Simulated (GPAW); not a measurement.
# A resonance of the Se K edge of CuSe (P4/nmm) against bond length

The cell was scaled uniformly, with the atoms at fixed fractional places, and the Se K spectrum of atom 1 (4 Cu at 2.41 Å (4-fold, site symmetry 4mm) at V × 1) was computed each time (GPAW, LDA, excited-electron core hole (neutral cell), 16-atom cell with 7.5 Å between holes, 3×3×3 k points, dipole transitions, Gaussian full width 2.33 eV up to 4 eV, rising linearly to 3.5 eV at 25 eV). One of the maxima over 12 eV that can be followed through the series is drawn at random; its energy counts from each run's own zero, the lowest empty level, and is refined by a parabola through three grid points.

| volume | nearest distance R (Å) | maximum (eV) |
| --- | --- | --- |
| V × 0.91 | 2.340 | 20.61 |
| V × 0.97 | 2.390 | 19.83 |
| V × 1 | 2.415 | ? |
| V × 1.06 | 2.462 | 18.80 |

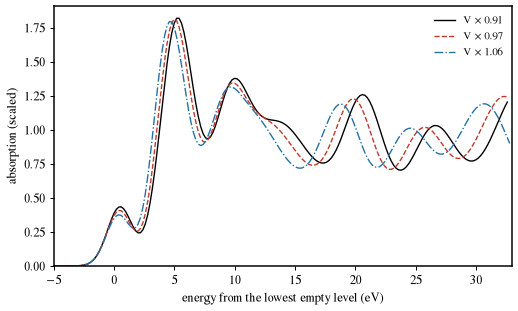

The spectra of the runs whose value is given.

Q: A scattering resonance should follow E = a + b/R². Fit this to the given rows and predict the maximum at V × 1.

With x = 1/R²: 0.18263, 0.17507 and 0.16498 Å⁻², mean 0.17423; the mean of E is 19.747 eV. Σ(x − x̄)(E − Ē) = 0.01608 and Σ(x − x̄)² = 0.0001568, so b = 102.5 eV Å² and a = 19.747 − 102.5 × 0.17423 = 1.88 eV. The line passes the given rows within 0.00 eV. At R = 2.415 Å, x = 0.17146 and E = 19.46 eV. The run gives 19.47 eV: the interpolation misses by -0.01 eV, against a total move of 1.81 eV over the series. The offset a shouldn't be read as the rule's energy origin: the zero itself moves with volume. Over so small a range of R any smooth trend fits this form. The script folds with a Gaussian, whereas the core hole's own line is a Lorentzian, so the onset is too steep and the first peak too high. The unit cell's mesh shows no gap over 0.35 eV. That is right for a metallic compound; for a small-gap or correlated insulator it would be the fault of the functional or of the assumed magnetic order, and the hole would be screened too well.

Wall times in the study that this comes from, which may hold more runs than are used here (GPAW, LDA, CuSe, cutoff 430 eV), all on 4 MPI ranks of Arm Neoverse V2, shared host:

| run | atoms | k-mesh | spectrum's k-mesh | empty bands | core hole | wall time |
| --- | --- | --- | --- | --- | --- | --- |
| SCF | 4 | 7×7×5 | – | – | – | 9.2 s |
| core-level spectrum | 16 | 3×3×3 | 3×3×3 | 187 | XCH | 2.9 min |
| core-level spectrum | 16 | 3×3×3 | 3×3×3 | 170 | XCH | 2.3 min |
| core-level spectrum | 16 | 3×3×3 | 3×3×3 | 181 | XCH | 3.6 min |
| core-level spectrum | 16 | 3×3×3 | 3×3×3 | 198 | XCH | 4.3 min |

[Hosts, paths, dates, database ids (printed as entryN), source tags and the programs' standing remarks are cut or masked in the printed files.]

[Lists of maxima count a maximum above −3 eV only where it reaches 4 % of the highest in the window and stands out from its surroundings by 2 % of it (1.5 % where it reaches 55 %); shoulders and weaker maxima are passed over, and of the rest the first, up to two pre-edge ones and the few strongest are named.]
